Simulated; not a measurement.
# AlOs: geometry relaxation

The run: geometry relaxation of AlOs (Pm-3m, 2 atoms in the cell). Method and program: DFT, PBEsol, PAW with the program's default frozen-core files, scalar-relativistic, no spin polarisation.

The structure derives from a Materials Project entry. It belongs to a series of runs on one base structure; here: cell and atoms relaxed, PAW files. Figures and captions count atoms from 1; the log counts them from 0 in places.

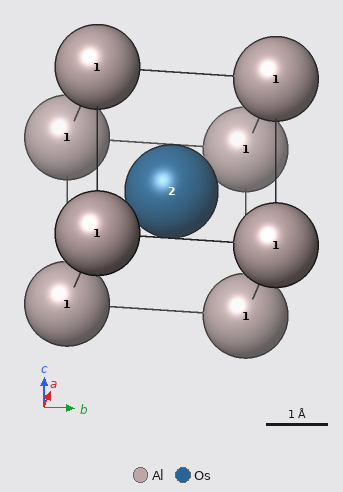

**Figure 1.** The input geometry (spheres-only view of the cell of the calculation, seen at an oblique angle; atoms are numbered from 1 in the order of the input). An atom can appear more than once, as a periodic image.

### The input
```yaml
crystal:
  lattice:
    - [2.99791198, 0.0, 0.0]
    - [0.0, 2.99791198, 0.0]
    - [0.0, 0.0, 2.99791198]
  atoms:
    - { symbol: Al, position: [0.0, 0.0, 0.0] }
    - { symbol: Os, position: [0.5, 0.5, 0.5] }
kpoints:
  mp_grid: { grid: [14, 14, 14] }
scf:
  occupations: { method: fermi_dirac, width: 0.05 }
hamiltonian:
  xc: pbesol
  pseudopotentials: { kind: paw }
output:
  forces: true
  stress: true
relax:
  f_tol: 0.005
  max_steps: 50
  cell: {}
```

Launch command:
```bash
dft run input.yaml --threads 1 --pin off --max-ram 2048MiB --backend cpu --events-out ev --progress --plain --runs-dir out
```

### Log
```
Engine: dft, x86_64-unknown-linux-gnu
Pseudopotentials: kind: paw
Pseudopotential: Al, paw, valence charge 3, recommended cutoff 420 eV (normal), Al.paw
Pseudopotential: Os, paw, valence charge 16, recommended cutoff 420 eV (normal), Os.paw
Functional definition: PBEsol
  exchange = pbesol_x
  correlation = pbesol_c
Crystal: 2 atoms, lattice volume = 26.944 Å³
Basis set: ecut = 420 eV, 515 PW (Γ), exchange–correlation on 48×48×48 points (8 copies of the dense FFT grid, shifted against one another)
Bands: 14, of which v1, the nominal top of the filled ones, is band 10 counted from 1 (9 counted from 0)
Symmetry: 48 space group operations
Space group: Pm-3m (ITA 221), of the structure as read, at distance tolerance 3.0e-5 Å
k-points: 120 of 2744
Non-local potential: Al, projectors of the file, l = 0: 2, l = 1: 2, l = 2: 1
Non-local potential: Os, projectors of the file, l = 0: 3, l = 1: 2, l = 2: 2, l = 3: 1
PAW form: soft (Blöchl's): semilocal exchange-correlation on the pseudo side does not see the compensation charge
PAW frozen core: Al, regenerated for the run's functional, and the local potential with it (the file was generated under x = pbe(κ = 0.804, μ = 0.2195149727645171), c = pbe(β = 0.06672455060314922))
PAW frozen core: Os, regenerated for the run's functional, and the local potential with it (the file was generated under x = pbe(κ = 0.804, μ = 0.2195149727645171), c = pbe(β = 0.06672455060314922))
PAW one-centre angular grid: Al, 110 points (default); XC on 64 Gauss nodes
PAW one-centre angular grid: Os, 590 points (default); XC on 64 Gauss nodes
Initial density: superposition of atomic densities (neutral atoms: chi_scale 0, normalization atom), corrected by the library's trained network
Initial wavefunctions: pseudopotential atomic-orbital guess
Functional: x = pbesol(κ = 0.804, μ = 0.12345679012345678), c = pbesol(β = 0.046)
SCF iter   1: F=—  HF=-11776.322315 eV  |F-HF|=—  |Δ(HF+E_count)|=         —  Δρ=7.28e-3  dr2=7.73e-3  ethr=1.77e-3  ⟨swp⟩=4.6  Hψ=8110  notcnv=0
preconditioner: auto → none  [metal: Δε(μ)=0.037 eV  Ē_g=9.337 eV  σ=0.050 eV  W_gap=0.18  n_scr=6 (ndim 8)  ℏωp=23.7 eV  f_vac=0.000  D(μ)=1.16/eV (n_scr^D=6)  sad-step TF]
SCF iter   2: F=—  HF=-11776.321353 eV  |F-HF|=—  |Δ(HF+E_count)|=   9.62e-4  Δρ=4.15e-3  dr2=2.97e-3  ethr=4.07e-5  ⟨swp⟩=1.0  Hψ=2644  notcnv=0
SCF iter   3: F=—  HF=-11776.320606 eV  |F-HF|=—  |Δ(HF+E_count)|=   7.47e-4  Δρ=2.81e-4  dr2=5.17e-6  ethr=1.56e-5  ⟨swp⟩=2.2  Hψ=2093  notcnv=0
SCF iter   4: F=—  HF=-11776.320586 eV  |F-HF|=—  |Δ(HF+E_count)|=   2.01e-5  Δρ=2.42e-5  dr2=1.55e-7  ethr=2.72e-8  ⟨swp⟩=2.6  Hψ=2625  notcnv=0
iter 5 did not close the SCF: its close was put off for the readings that it lacked (scf_convergence_deferred on its scf_iter line)
SCF iter   5: F=-11776.320586 eV  HF=-11776.320586 eV  |F-HF|=2.95e-9  |Δ(HF+E_count)|=   2.25e-8  Δρ=3.82e-6  dr2=3.47e-9  ethr=8.14e-10  ⟨swp⟩=2.4  Hψ=2483  notcnv=0
SCF iter   6: F=-11776.320586 eV  HF=-11776.320586 eV  |F-HF|=5.46e-12  |Δ(HF+E_count)|=   1.06e-9  Δρ=2.98e-7  dr2=6.36e-12  ethr=1.82e-11  ⟨swp⟩=1.4  Hψ=4964  notcnv=0
SCF 1 converged in 6 iterations: F = -11776.320586 eV  dr2 = 6.36e-12
  greatest PAW one-centre occupation: 1.000 electrons in one spin orbital (limit 2), on the Os atom at site 1 (counted from 0), in its partial waves of l = 0
relax step   1: F+E_penalty+E_count = -11776.32058622 eV  Δ(F+E_penalty+E_count) = +0.000e0 eV  max|allowed force component| = 8.350e-29 eV/Å  Δτ_max = 0.0000 Å  P = -1.284 GPa  Ω = 26.944 Å³  (6 SCF iters, dr2 threshold 1.00e-7 eV, accepted)
Crystal: 2 atoms, lattice volume = 26.734 Å³
Basis set: ecut = 420 eV, 485 PW (Γ), exchange–correlation on 48×48×48 points (8 copies of the dense FFT grid, shifted against one another)
Initial density: handed on by an earlier stage of this run
Initial wavefunctions: those handed on with the density
iter 1 solved again at ethr=1.94e-7 eV; its pass at ethr=3.10e-3 eV (dr2=3.69e-5 eV) is discarded
SCF iter   1: F=—  HF=-11776.321116 eV  |F-HF|=—  |Δ(HF+E_count)|=         —  Δρ=3.96e-4  dr2=3.75e-5  ethr=1.94e-7  ⟨swp⟩=2.0  Hψ=10085  notcnv=0
preconditioner: auto → none  [metal: Δε(μ)=0.047 eV  Ē_g=9.409 eV  σ=0.050 eV  W_gap=0.23  n_scr=6 (ndim 8)  ℏωp=23.8 eV  f_vac=0.000  D(μ)=1.19/eV (n_scr^D=6)]
SCF iter   2: F=—  HF=-11776.321081 eV  |F-HF|=—  |Δ(HF+E_count)|=   3.48e-5  Δρ=1.67e-4  dr2=4.76e-6  ethr=1.94e-7  ⟨swp⟩=2.0  Hψ=2152  notcnv=0
iter 3 did not close the SCF: its close was put off for the readings that it lacked (scf_convergence_deferred on its scf_iter line)
SCF iter   3: F=-11776.321077 eV  HF=-11776.321077 eV  |F-HF|=6.97e-8  |Δ(HF+E_count)|=   3.69e-6  Δρ=1.80e-5  dr2=7.70e-8  ethr=2.50e-8  ⟨swp⟩=2.1  Hψ=2114  notcnv=0
iter 4 did not close the SCF: its close was put off for the readings that it lacked (scf_convergence_deferred on its scf_iter line)
SCF iter   4: F=-11776.321077 eV  HF=-11776.321077 eV  |F-HF|=3.27e-11  |Δ(HF+E_count)|=   3.00e-8  Δρ=2.07e-6  dr2=3.08e-10  ethr=4.05e-10  ⟨swp⟩=2.3  Hψ=2345  notcnv=0
iter 5 did not close the SCF: its close was put off for the readings that it lacked (scf_convergence_deferred on its scf_iter line)
SCF iter   5: F=-11776.321077 eV  HF=-11776.321077 eV  |F-HF|=9.09e-12  |Δ(HF+E_count)|=  4.00e-11  Δρ=9.64e-8  dr2=1.60e-12  ethr=1.62e-12  ⟨swp⟩=2.1  Hψ=2442  notcnv=0
SCF iter   6: F=-11776.321077 eV  HF=-11776.321077 eV  |F-HF|=0.00e0  |Δ(HF+E_count)|=  1.82e-12  Δρ=1.78e-8  dr2=4.90e-14  ethr=1.00e-12  ⟨swp⟩=1.0  Hψ=3840  notcnv=0
SCF 2 converged in 6 iterations: F = -11776.321077 eV  dr2 = 4.90e-14
relax step   2: F+E_penalty+E_count = -11776.32107722 eV  Δ(F+E_penalty+E_count) = -4.910e-4 eV  max|allowed force component| = 7.346e-30 eV/Å  Δτ_max = 0.0000 Å  P = +0.671 GPa  Ω = 26.734 Å³  energy of the carried Pulay correction = +8.094e-5 eV  (6 SCF iters, dr2 threshold 2.00e-7 eV, accepted)
Crystal: 2 atoms, lattice volume = 26.806 Å³
iter 1 solved again at ethr=2.10e-8 eV; its pass at ethr=3.10e-3 eV (dr2=3.99e-6 eV) is discarded
SCF iter   1: F=—  HF=-11776.321218 eV  |F-HF|=—  |Δ(HF+E_count)|=         —  Δρ=1.35e-4  dr2=4.36e-6  ethr=2.10e-8  ⟨swp⟩=2.0  Hψ=10068  notcnv=0
preconditioner: auto → none  [metal: Δε(μ)=0.047 eV  Ē_g=9.386 eV  σ=0.050 eV  W_gap=0.23  n_scr=6 (ndim 8)  ℏωp=23.8 eV  f_vac=0.000  D(μ)=1.20/eV (n_scr^D=6)]
SCF iter   2: F=—  HF=-11776.321198 eV  |F-HF|=—  |Δ(HF+E_count)|=   2.01e-5  Δρ=5.74e-5  dr2=5.67e-7  ethr=2.10e-8  ⟨swp⟩=2.0  Hψ=2168  notcnv=0
iter 3 did not close the SCF: its close was put off for the readings that it lacked (scf_convergence_deferred on its scf_iter line)
SCF iter   3: F=-11776.321198 eV  HF=-11776.321198 eV  |F-HF|=7.53e-9  |Δ(HF+E_count)|=   4.36e-7  Δρ=5.94e-6  dr2=8.33e-9  ethr=2.98e-9  ⟨swp⟩=2.1  Hψ=2115  notcnv=0
iter 4 did not close the SCF: its close was put off for the readings that it lacked (scf_convergence_deferred on its scf_iter line)
SCF iter   4: F=-11776.321198 eV  HF=-11776.321198 eV  |F-HF|=0.00e0  |Δ(HF+E_count)|=   3.29e-9  Δρ=7.06e-7  dr2=3.92e-11  ethr=4.38e-11  ⟨swp⟩=2.3  Hψ=2330  notcnv=0
iter 5 did not close the SCF: its close was put off for the readings that it lacked (scf_convergence_deferred on its scf_iter line)
SCF iter   5: F=-11776.321198 eV  HF=-11776.321198 eV  |F-HF|=3.64e-12  |Δ(HF+E_count)|=  1.82e-12  Δρ=3.46e-8  dr2=2.74e-13  ethr=1.00e-12  ⟨swp⟩=1.0  Hψ=1681  notcnv=0
SCF iter   6: F=-11776.321198 eV  HF=-11776.321198 eV  |F-HF|=0.00e0  |Δ(HF+E_count)|=  1.82e-12  Δρ=6.39e-9  dr2=4.83e-15  ethr=1.00e-12  ⟨swp⟩=1.0  Hψ=3840  notcnv=0
SCF 3 converged in 6 iterations: F = -11776.321198 eV  dr2 = 4.83e-15
relax step   3: F+E_penalty+E_count = -11776.32119769 eV  Δ(F+E_penalty+E_count) = -1.205e-4 eV  max|allowed force component| = 3.353e-29 eV/Å  Δτ_max = 0.0000 Å  P = -0.006 GPa  Ω = 26.806 Å³  energy of the carried Pulay correction = +5.324e-5 eV  (6 SCF iters, dr2 threshold 2.00e-7 eV, accepted)
Initial wavefunctions: pseudopotential atomic-orbital guess (no wavefunctions were taken with the density)
iter 1 solved again at ethr=3.45e-9 eV; its pass at ethr=3.10e-3 eV (dr2=6.55e-7 eV) is discarded
SCF iter   1: F=—  HF=-11776.321159 eV  |F-HF|=—  |Δ(HF+E_count)|=         —  Δρ=1.06e-5  dr2=4.38e-9  ethr=3.45e-9  ⟨swp⟩=3.1  Hψ=13169  notcnv=0
SCF iter   2: F=—  HF=-11776.321141 eV  |F-HF|=—  |Δ(HF+E_count)|=   1.81e-5  Δρ=5.07e-6  dr2=8.92e-10  ethr=2.31e-11  ⟨swp⟩=2.1  Hψ=2576  notcnv=0
iter 3 did not close the SCF: its close was put off for the readings that it lacked (scf_convergence_deferred on its scf_iter line)
SCF iter   3: F=-11776.321141 eV  HF=-11776.321141 eV  |F-HF|=5.46e-12  |Δ(HF+E_count)|=  1.75e-10  Δρ=3.31e-7  dr2=3.98e-12  ethr=4.69e-12  ⟨swp⟩=3.0  Hψ=2561  notcnv=0
iter 4 did not close the SCF: its close was put off for the readings that it lacked (scf_convergence_deferred on its scf_iter line)
SCF iter   4: F=-11776.321141 eV  HF=-11776.321141 eV  |F-HF|=3.64e-12  |Δ(HF+E_count)|=  3.64e-12  Δρ=5.78e-8  dr2=2.32e-13  ethr=1.00e-12  ⟨swp⟩=1.0  Hψ=1680  notcnv=0
iter 5 did not close the SCF: its close was put off for the readings that it lacked (scf_convergence_deferred on its scf_iter line)
SCF iter   5: F=-11776.321141 eV  HF=-11776.321141 eV  |F-HF|=5.46e-12  |Δ(HF+E_count)|=  1.82e-12  Δρ=8.33e-9  dr2=1.45e-14  ethr=1.00e-12  ⟨swp⟩=1.0  Hψ=1680  notcnv=0
iter 6 did not close the SCF: its close was put off for the readings that it lacked (scf_convergence_deferred on its scf_iter line)
SCF iter   6: F=-11776.321141 eV  HF=-11776.321141 eV  |F-HF|=1.82e-12  |Δ(HF+E_count)|=  7.28e-12  Δρ=8.15e-10  dr2=9.57e-17  ethr=1.00e-12  ⟨swp⟩=1.0  Hψ=1680  notcnv=0
SCF iter   7: F=-11776.321141 eV  HF=-11776.321141 eV  |F-HF|=5.46e-12  |Δ(HF+E_count)|=  5.46e-12  Δρ=1.27e-10  dr2=4.38e-18  ethr=1.00e-12  ⟨swp⟩=1.0  Hψ=3843  notcnv=0
SCF 4 converged in 7 iterations: F = -11776.321141 eV  dr2 = 4.38e-18
relax step   4: F+E_penalty+E_count = -11776.32114053 eV  Δ(F+E_penalty+E_count) = +5.716e-5 eV  max|allowed force component| = 3.458e-29 eV/Å  Δτ_max = 0.0000 Å  P = -0.006 GPa  Ω = 26.806 Å³  stress off target by 6.23e-3 GPa  SCF on the basis re-selected at this cell (its energy is not comparable with the rows above)  (7 SCF iters)
```

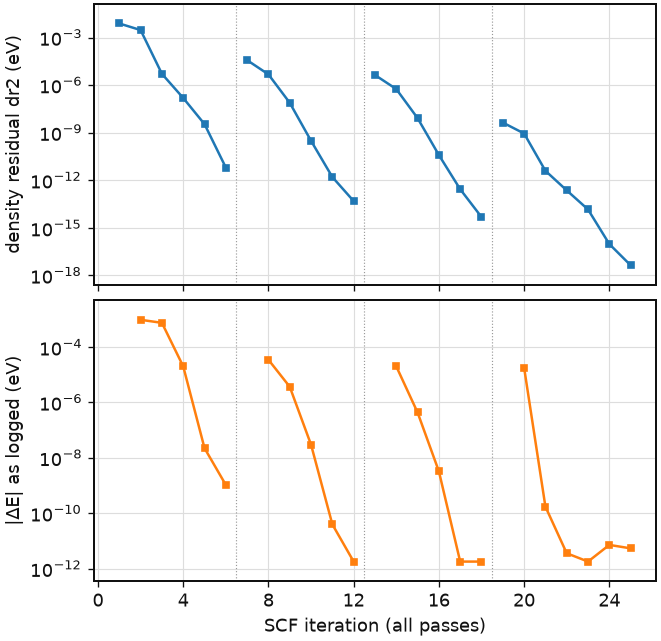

**Figure 2.** Convergence of the self-consistent field: density residual dr2 and size of the energy change against the SCF iteration. The dotted lines part the SCF passes of the relaxation: geometry steps, rejected trials and re-solves on a re-selected basis. The passes take 6, 6, 6 and 7 iterations.

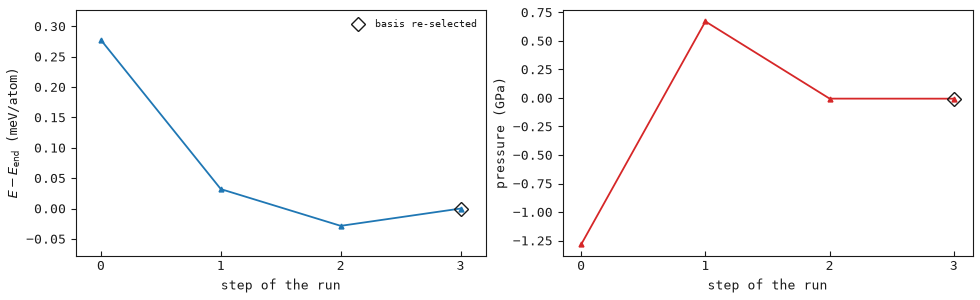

**Figure 3.** Progress of the relaxation, step by step (the first geometry is step 0 here and step 1 in the log). The atoms keep their places relative to the cell (all moves are under 0.005 Å). Over 2 geometry steps the energy falls by 0.3 meV per atom. All forces vanish by symmetry, so only the cell relaxes. Pressure: −1.28 GPa at the start and −0.01 GPa at the end. A last SCF at the same geometry on a re-selected plane-wave basis shifts the energy by +0.0 meV per atom.

```
basis re-selected at this cell: Δ(F+E_penalty+E_count) = +5.716e-5 eV, ΔP = -0.000 GPa vs the last step (what re-selecting the basis moved, of the pressure what is left beyond the Pulay correction that the steps carried, after the strain that the cell walked since its last selection, with what the two solves' SCF thresholds leave and, on support functions, any second-order correction that the steps lacked; it is no measure of the basis error at this ecutwfc). This SCF's stress stands 6.23e-3 GPa from its target on what of the cell is left free (relax.cell.stress_tol is 5.00e-2 GPa) and its largest allowed force component is 3.46e-29 eV/Å (relax.f_tol is 5.00e-3 eV/Å): within both
SCF converged after 7 iterations
Free energy (F): -11776.321141 eV
Harris-Foulkes:  -11776.321141 eV  (|F-HF|=5.46e-12)
Internal energy: -11776.310969 eV  (E = F + TS)
E sigma→0 (E₀):  -11776.316055 eV
Entropy (-TS):   -0.010171 eV (-5.086 meV/atom)
Fermi energy:    17.554996 eV
--- Per-component energies (eV) ---
  E_band       = -141.616839
  E_kinetic    = 592.132775
  E_local      = -1275.129864  (includes V_loc(G=0)·N_el)
  E_nonlocal   = 11.528291
  E_hartree    = 531.141683
  E_xc         = -306.782583
  E_vxc        = -315.681205  (∫ρ·V_xc dr)
  E_paw        = -9335.431851  (= ΣΔE_a)
  E_vpaw       = -216.750121  (= ΣTr[D̂ρ^β])
  E_aug_tail   = -0.000080  (compensation charges beyond the density's cutoff)
  E_ewald      = -1994.036412
  E_core_change = 0.267072  (= ΣΔE_core)
  E_smearing   = -0.010171  (= −TS)
  E_closure    = 0.000000  (closes the sum)
  Σ components = -11776.321141   (vs F -11776.321141, Δ=0.00e0)
--- Forces (eV/Å), atoms counted from 1 ---
  atom   1  Al    -0.00000000    -0.00000000     0.00000000
  atom   2  Os    -0.00000000    -0.00000000    -0.00000000
  max |Σ_I F_I| component: 6.55e-29 eV/Å
--- Stress (GPa, compression-positive) ---
       -0.006234       0.000000       0.000000
       -0.000000      -0.006234       0.000000
        0.000000       0.000000      -0.006234
  P = ⅓ Tr σ = -0.0062 GPa (-0.062 kbar)
--- Relaxed structure (3 steps of the walk, 3 accepted, 1 SCFs on fresh bases) ---
  F+E_penalty+E_count = -11776.32114053 eV   max|allowed force component| = 3.458e-29 eV/Å   (the final SCF, on the basis selected at the relaxed cell)
  cell:  # Å, volume = 26.8056 Å³
    - [2.9927812612533375, -4.814824860968089e-35, -6.419766481290786e-35]
    - [-1.1234591342258874e-34, 2.9927812612533375, 8.024708101613482e-36]
    - [-6.419766481290786e-35, 8.024708101613482e-36, 2.9927812612533375]
  atoms:
    - { symbol: Al, position: [-3.345957184909206e-37, 4.1824464804365876e-38, -2.0912232398683336e-38] }
    - { symbol: Os, position: [0.5000000000000001, 0.5000000000000001, 0.5000000000000001] }
```

### Trajectory as extended XYZ (Å, eV, eV/Å), 4 frames, from step=1 to step=4
```
2
Lattice="2.9979 0.0000 0.0000 0.0000 2.9979 0.0000 0.0000 0.0000 2.9979" Properties=species:S:1:pos:R:3:forces:R:3 step=1 energy=-11776.32059 pressure_GPa=-1.28
Al    0.0000    0.0000    0.0000    0.0000   0.0000   0.0000
Os    1.4990    1.4990    1.4990    0.0000   0.0000   0.0000
2
Lattice="2.9901 0.0000 0.0000 0.0000 2.9901 0.0000 0.0000 0.0000 2.9901" Properties=species:S:1:pos:R:3:forces:R:3 step=2 energy=-11776.32108 pressure_GPa=0.67
Al    0.0000    0.0000    0.0000    0.0000   0.0000   0.0000
Os    1.4951    1.4951    1.4951    0.0000   0.0000   0.0000
2
Lattice="2.9928 0.0000 0.0000 0.0000 2.9928 0.0000 0.0000 0.0000 2.9928" Properties=species:S:1:pos:R:3:forces:R:3 step=3 energy=-11776.32120 pressure_GPa=-0.01
Al    0.0000    0.0000    0.0000    0.0000   0.0000   0.0000
Os    1.4964    1.4964    1.4964    0.0000   0.0000   0.0000
2
Lattice="2.9928 0.0000 0.0000 0.0000 2.9928 0.0000 0.0000 0.0000 2.9928" Properties=species:S:1:pos:R:3:forces:R:3 step=4 energy=-11776.32114 pressure_GPa=-0.01
Al    0.0000    0.0000    0.0000    0.0000   0.0000   0.0000
Os    1.4964    1.4964    1.4964    0.0000   0.0000   0.0000
```

### Results in brief

| quantity | value |
| --- | --- |
| outcome | converged |
| space group (tolerance 0.01 Å) | Pm-3m (221) |
| electrons treated | 19 |
| free energy | −11776.3211 eV |
| Fermi energy | 17.555 eV |
| pressure | −0.01 GPa |
| final volume | 26.81 Å³ |
| largest force (length of the vector) at the end | under 0.001 eV/Å |
| final cell | a = 2.993 Å, b = 2.993 Å, c = 2.993 Å, α = 90.00°, β = 90.00°, γ = 90.00° |
| hardware | 1 thread of Intel Xeon (Sapphire Rapids), 32 GiB of memory available, shared host |
| wall time | 6 s |
| peak memory | 0.41 GiB |

Spin–orbit coupling is left out, which matters for Os.
